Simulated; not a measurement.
Geometry relaxation of Si

The run: geometry relaxation of Si (2 atoms in the cell). Method and program: DFT PBE+D3(BJ), scalar-relativistic, plane waves, PAW, no spin polarisation.

The structure derives from an entry of the Crystallography Open Database. Figures and captions count atoms from 1; the log counts them from 0 in places.

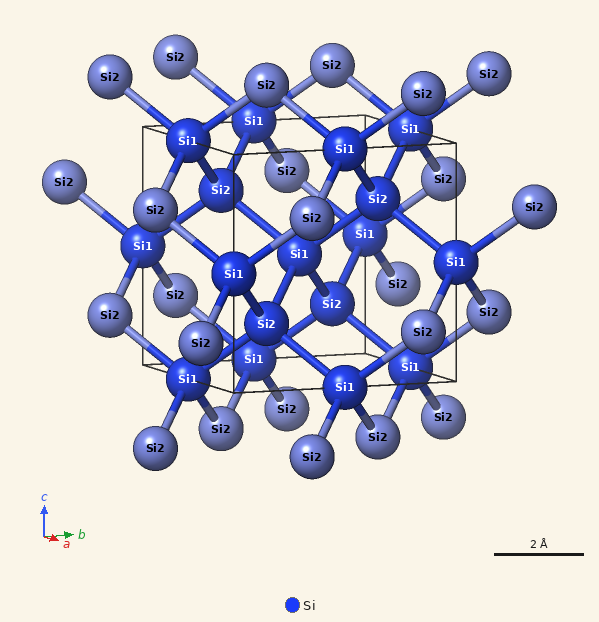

Figure 1. The input geometry (ball-and-stick view of the cell 4 times as large as that of the calculation, set on its symmetry axes, seen slightly off an axis; neighbours outside the cell are drawn fainter; atoms are numbered from 1 in the order of the input). Near neighbours in the crystal (not all of them lie inside the picture): Si has 4 Si at 2.35 Å.

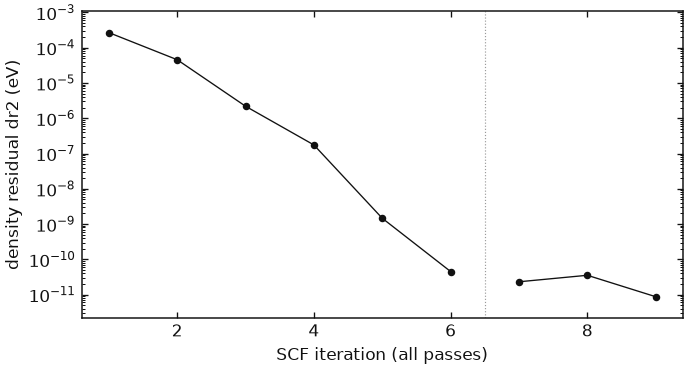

Figure 2. Convergence of the self-consistent field: density residual dr2 against the SCF iteration. The dotted lines part the SCF passes of the relaxation: geometry steps, rejected trials and re-solves on a re-selected basis. The passes take 6 and 3 iterations.

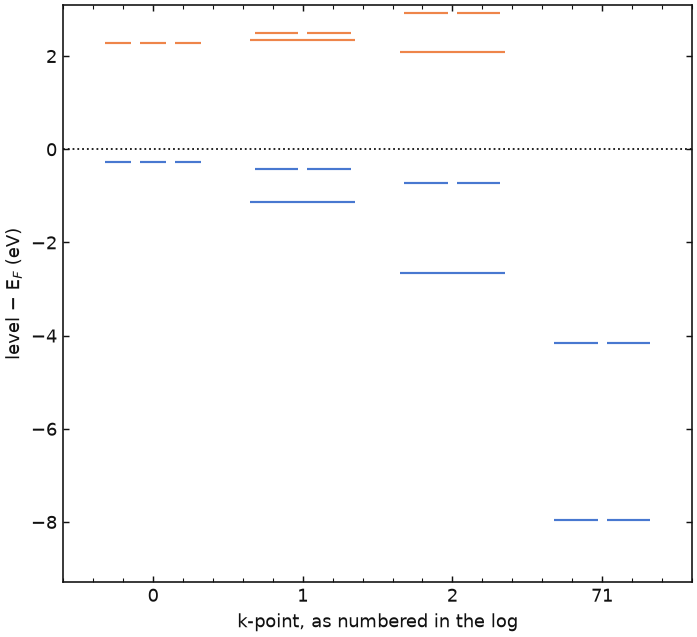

Figure 3. Kohn–Sham levels near the Fermi level (dotted) at the few k-points that the log prints; levels within 0.02 eV of each other stand side by side. Among these points the highest filled and lowest empty levels are 2.37 eV apart; the gap on the full mesh, 0.56 eV, has an edge at a point that isn't printed.

These pictures come from the run below.

**Input file**
```yaml
crystal:
  lattice:
    - [0.0, 2.7107603514, 2.7107603514]
    - [2.7107603514, 0.0, 2.7107603514]
    - [2.7107603514, 2.7107603514, 0.0]
  atoms:
    - { symbol: Si, position: [0.5, 0.5, 0.5] }
    - { symbol: Si, position: [0.75, 0.75, 0.75] }
basis:
  ecutwfc: 420
kpoints:
  mp_grid: { grid: [12, 12, 12] }
hamiltonian:
  xc: pbe
  dispersion: d3bj
scf:
  occupations: { method: gaussian, width: 0.02 }
output:
  forces: true
  stress: true
  eigenvalues: true
relax:
  adjacent_minimum: "off"
  f_tol: 0.005
  max_steps: 80
  cell: { stress_tol: 0.05 }
```

Run as:
```bash
dft run input.yaml --threads 2 --pin off --max-ram 6144MiB --backend cpu --events-out ev --progress --plain --runs-dir out
```

**The program's output**
```
Engine: dft, x86_64-unknown-linux-gnu
Pseudopotentials: kind: paw
Pseudopotential: Si, paw, valence charge 4, recommended cutoff 420 eV (normal), Si.paw
Functional definition: PBE
  parameter kappa = 0.804
  parameter beta = 0.06672455060314922
  exchange = pbe_x(kappa = kappa, mu = beta*pi^2/3)
  correlation = pbe_c(beta = beta)
Crystal: 2 atoms, lattice volume = 39.839 Å³
Basis set: ecut = 420 eV, 749 PW (Γ), exchange–correlation on 54×54×54 points (8 copies of the dense FFT grid, shifted against one another)
Bands: 8, of which v1, the nominal top of the filled ones, is band 4 counted from 1 (3 counted from 0)
Symmetry: 48 space group operations
Space group: Fd-3m (ITA 227), of the structure as read, at distance tolerance 3.4e-5 Å
k-points: 72 of 1728
Non-local potential: Si, projectors of the file, l = 0: 2, l = 1: 2, l = 2: 2
PAW form: soft (Blöchl's): semilocal exchange-correlation on the pseudo side does not see the compensation charge
PAW one-centre angular grid: Si, 110 points (default); XC on 64 Gauss nodes
Initial density: superposition of atomic densities (neutral atoms: chi_scale 0, normalization atom), corrected by the library's trained network
Initial wavefunctions: pseudopotential atomic-orbital guess
Functional: x = pbe(κ = 0.804, μ = 0.2195149727645171), c = pbe(β = 0.06672455060314922)
SCF iter   1: F=—  HF=-1272.243061 eV  |F-HF|=—  |Δ(HF+E_count)|=         —  Δρ=1.13e-3  dr2=2.68e-4  ethr=1.77e-3  ⟨swp⟩=6.2  Hψ=5250  notcnv=0
preconditioner: auto → none  [insulator: Δε(μ)=0.562 eV  Ē_g=9.500 eV  σ=0.020 eV  W_gap=1.00  n_scr=8 (ndim 8)  ℏωp=16.6 eV  f_vac=0.000  D(μ)=0.00/eV (n_scr^D=0)  ε∞_Penn≈4.1]
SCF iter   2: F=—  HF=-1272.243457 eV  |F-HF|=—  |Δ(HF+E_count)|=   3.95e-4  Δρ=4.77e-4  dr2=4.56e-5  ethr=3.35e-6  ⟨swp⟩=2.2  Hψ=1510  notcnv=0
SCF iter   3: F=—  HF=-1272.243503 eV  |F-HF|=—  |Δ(HF+E_count)|=   4.62e-5  Δρ=9.23e-5  dr2=2.19e-6  ethr=5.70e-7  ⟨swp⟩=2.3  Hψ=878  notcnv=0
SCF iter   4: F=—  HF=-1272.243504 eV  |F-HF|=—  |Δ(HF+E_count)|=   1.10e-6  Δρ=2.41e-5  dr2=1.75e-7  ethr=2.74e-8  ⟨swp⟩=2.0  Hψ=862  notcnv=0
iter 5 did not close the SCF: its close was put off for the readings that it lacked (scf_convergence_deferred on its scf_iter line)
SCF iter   5: F=-1272.243504 eV  HF=-1272.243504 eV  |F-HF|=8.10e-10  |Δ(HF+E_count)|=   2.81e-8  Δρ=2.79e-6  dr2=1.46e-9  ethr=2.19e-9  ⟨swp⟩=2.0  Hψ=864  notcnv=0
SCF iter   6: F=-1272.243504 eV  HF=-1272.243504 eV  |F-HF|=8.41e-12  |Δ(HF+E_count)|=  8.79e-10  Δρ=4.25e-7  dr2=4.51e-11  ethr=1.82e-11  ⟨swp⟩=1.1  Hψ=1751  notcnv=0
SCF 1 converged in 6 iterations: F = -1272.243504 eV  dr2 = 4.51e-11
  greatest PAW one-centre occupation: 0.635 electrons in one spin orbital (limit 2), on the Si atom at site 1 (counted from 0), in its partial waves of l = 0
relax step   1: F+E_penalty+E_count = -1272.24350385 eV  Δ(F+E_penalty+E_count) = +0.000e0 eV  max|allowed force component| = 1.503e-17 eV/Å  Δτ_max = 0.0000 Å  P = -0.001 GPa  Ω = 39.839 Å³  (6 SCF iters, dr2 threshold 1.00e-7 eV, accepted)
Initial density: handed on by an earlier stage of this run
Initial wavefunctions: pseudopotential atomic-orbital guess (no wavefunctions were taken with the density)
iter 1 solved again at ethr=9.08e-8 eV; its pass at ethr=3.10e-3 eV (dr2=7.27e-6 eV) is discarded
SCF iter   1: F=—  HF=-1272.243504 eV  |F-HF|=—  |Δ(HF+E_count)|=         —  Δρ=3.92e-7  dr2=2.31e-11  ethr=9.08e-8  ⟨swp⟩=3.0  Hψ=7013  notcnv=0
eigensolver tolerance schedule: the retry pair's looser diagonalisation over-reported the residual by 314055.59 of it (diagonalisation noise at an unbounded share of the residual, at the tolerance the schedule requests for it); recorded, not acted on — ethr = c·dr2/N_el stays at c = 1.0e-1
preconditioner: auto → none  [insulator: Δε(μ)=0.561 eV  Ē_g=9.499 eV  σ=0.020 eV  W_gap=1.00  n_scr=8 (ndim 8)  ℏωp=16.6 eV  f_vac=0.000  D(μ)=0.00/eV (n_scr^D=0)  ε∞_Penn≈4.1]
SCF iter   2: F=—  HF=-1272.243504 eV  |F-HF|=—  |Δ(HF+E_count)|=   1.09e-7  Δρ=3.74e-7  dr2=3.53e-11  ethr=1.00e-12  ⟨swp⟩=3.2  Hψ=1150  notcnv=0
SCF iter   3: F=-1272.243504 eV  HF=-1272.243504 eV  |F-HF|=4.55e-13  |Δ(HF+E_count)|=  2.73e-12  Δρ=2.07e-7  dr2=8.72e-12  ethr=1.00e-12  ⟨swp⟩=4.2  Hψ=2478  notcnv=0
SCF 2 converged in 3 iterations: F = -1272.243504 eV  dr2 = 8.72e-12
relax step   2: F+E_penalty+E_count = -1272.24350385 eV  Δ(F+E_penalty+E_count) = -5.230e-12 eV  max|allowed force component| = 9.252e-18 eV/Å  Δτ_max = 0.0000 Å  P = -0.001 GPa  Ω = 39.839 Å³  stress off target by 1.26e-3 GPa  SCF on the basis re-selected at this cell (its energy is not comparable with the rows above)  (3 SCF iters)
basis re-selected at this cell: Δ(F+E_penalty+E_count) = -5.230e-12 eV, ΔP = -0.000 GPa vs the last step (what re-selecting the basis moved, of the pressure what is left beyond the Pulay correction that the steps carried, after the strain that the cell walked since its last selection, with what the two solves' SCF thresholds leave and, on support functions, any second-order correction that the steps lacked; it is no measure of the basis error at this ecutwfc). This SCF's stress stands 1.26e-3 GPa from its target on what of the cell is left free (relax.cell.stress_tol is 5.00e-2 GPa) and its largest allowed force component is 9.25e-18 eV/Å (relax.f_tol is 5.00e-3 eV/Å): within both
SCF converged after 3 iterations
Free energy (F): -1272.243504 eV
Harris-Foulkes:  -1272.243504 eV  (|F-HF|=4.55e-13)
Internal energy: -1272.243504 eV  (E = F + TS)
E sigma→0 (E₀):  -1272.243504 eV
Fermi energy:    6.563349 eV
--- Per-component energies (eV) ---
  E_band       = 9.633136
  E_kinetic    = 81.015367
  E_local      = -54.512646  (includes V_loc(G=0)·N_el)
  E_nonlocal   = 52.096233
  E_hartree    = 14.852417
  E_xc         = -110.512664
  E_vxc        = -93.664754  (∫ρ·V_xc dr)
  E_paw        = -1025.631848  (= ΣΔE_a)
  E_vpaw       = -5.005923  (= ΣTr[D̂ρ^β])
  E_aug_tail   = 0.000012  (compensation charges beyond the density's cutoff)
  E_ewald      = -228.918745
  E_disp       = -0.631629  (pairwise vdW)
  E_smearing   = -0.000000  (= −TS)
  E_closure    = 0.000000  (closes the sum)
  Σ components = -1272.243504   (vs F -1272.243504, Δ=0.00e0)
--- Forces (eV/Å), atoms counted from 1 ---
  atom   1  Si    -0.00000000    -0.00000000     0.00000000
  atom   2  Si     0.00000000    -0.00000000     0.00000000
  max |Σ_I F_I| component: 2.31e-17 eV/Å
--- Stress (GPa, compression-positive) ---
       -0.001256       0.000000      -0.000000
        0.000000      -0.001256      -0.000000
        0.000000      -0.000000      -0.001256
  P = ⅓ Tr σ = -0.0013 GPa (-0.013 kbar)
--- Band table (eV; the first three rows and the last of 72) ---
  k-point 0: bands = ["-5.7137", "6.2829", "6.2829", "6.2829", "8.8458", "8.8458", "8.8458", "9.7054"]
  k-point 1: bands = ["-5.6223", "5.4239", "6.1383", "6.1383", "8.8987", "9.0583", "9.0583", "10.3594"]
  k-point 2: bands = ["-5.3509", "3.8981", "5.8302", "5.8302", "8.6480", "9.4960", "9.4960", "11.7792"]
  k-point 71: bands = ["-1.3847", "-1.3847", "2.4102", "2.4102", "10.5500", "10.5500", "11.3010", "11.3010"]
--- Relaxed structure (1 steps of the walk, 1 accepted, 1 SCFs on fresh bases) ---
  F+E_penalty+E_count = -1272.24350385 eV   max|allowed force component| = 9.252e-18 eV/Å   (the final SCF, on the basis selected at the relaxed cell)
  cell:  # Å, volume = 39.8385 Å³
    - [0.0, 2.7107603514, 2.7107603514]
    - [2.7107603514, 0.0, 2.7107603514]
    - [2.7107603514, 2.7107603514, 0.0]
  atoms:
    - { symbol: Si, position: [0.49999999999999994, 0.49999999999999994, 0.49999999999999994] }
    - { symbol: Si, position: [0.7499999999999999, 0.7499999999999999, 0.7499999999999999] }
```

**Trajectory as extended XYZ (Å, eV, eV/Å), 2 frames, from step=1 to step=2**
```
2
Lattice="0.0000 2.7108 2.7108 2.7108 0.0000 2.7108 2.7108 2.7108 0.0000" Properties=species:S:1:pos:R:3:forces:R:3 step=1 energy=-1272.24350 pressure_GPa=-0.00
Si    2.7108    2.7108    2.7108    0.0000   0.0000   0.0000
Si    4.0661    4.0661    4.0661    0.0000   0.0000   0.0000
2
Lattice="0.0000 2.7108 2.7108 2.7108 0.0000 2.7108 2.7108 2.7108 0.0000" Properties=species:S:1:pos:R:3:forces:R:3 step=2 energy=-1272.24350 pressure_GPa=-0.00
Si    2.7108    2.7108    2.7108    0.0000   0.0000   0.0000
Si    4.0661    4.0661    4.0661    0.0000   0.0000   0.0000
```

**Summary**

```tsv
quantity	value
outcome	converged
space group (tolerance 0.01 Å)	Fd-3m (227)
electrons treated	8
free energy	−1272.2435 eV
Fermi energy	6.563 eV
gap on the k-point mesh	0.56 eV
pressure	0.00 GPa
final volume	39.84 Å³
largest force (length of the vector) at the end	under 0.001 eV/Å
final cell	a = 3.834 Å, b = 3.834 Å, c = 3.834 Å, α = 60.00°, β = 60.00°, γ = 60.00°
hardware	2 threads of AMD EPYC (Zen 5), 32 GiB of memory available, shared host
wall time	0.66 s (CPU time 1.2 s)
peak memory	0.38 GiB
```
